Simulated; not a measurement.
# Simulated emission lines of MoIr₃

MoIr₃, hexagonal, space group P6₃/mmc (No. 194); a = 5.487 Å and c = 4.385 Å. Calculated with the LDA functional (a plane-wave cutoff of 420 eV and 6 × 6 × 8 k-points); the density of states was taken on 12 × 12 × 12 k-points. Each emission line was made from the density of states around the emitting atom, broadened by 0.5 eV (Gaussian, full width), by the core hole's lifetime and by 0.08 eV more for each eV of depth, for the lifetime of the hole that is left in the band, without transition matrix elements; energies count from the Fermi level, not from the core level.

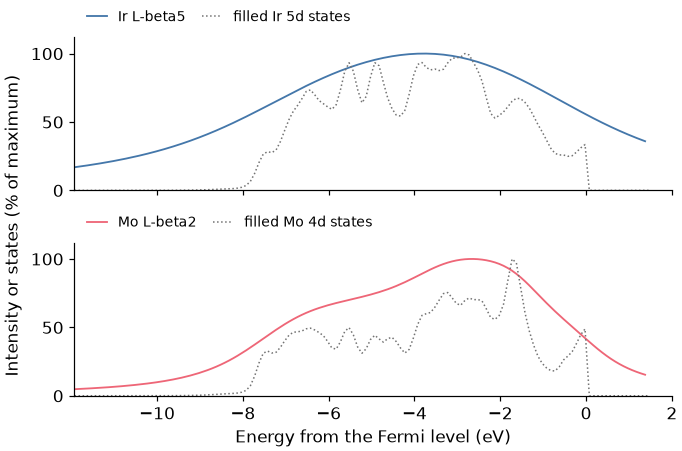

Maxima of at least 15 % of a line's height: Ir L-beta5 at −3.8 eV; Mo L-beta2 at −2.6 eV. Each line shows only some of the states around its own atom: Ir L-beta5 the d states of Ir; Mo L-beta2 the d states of Mo.

The run has no spin–orbit coupling, which matters for Ir.

The run (SCF, states at listed k-points, bands and DOS, LDA, MoIr3, 8 atoms, k-mesh 6×6×8, cutoff 420 eV, dense mesh 12×12×12) took 12 s on 4 threads of Intel Xeon 6975P-C (Granite Rapids), shared host.
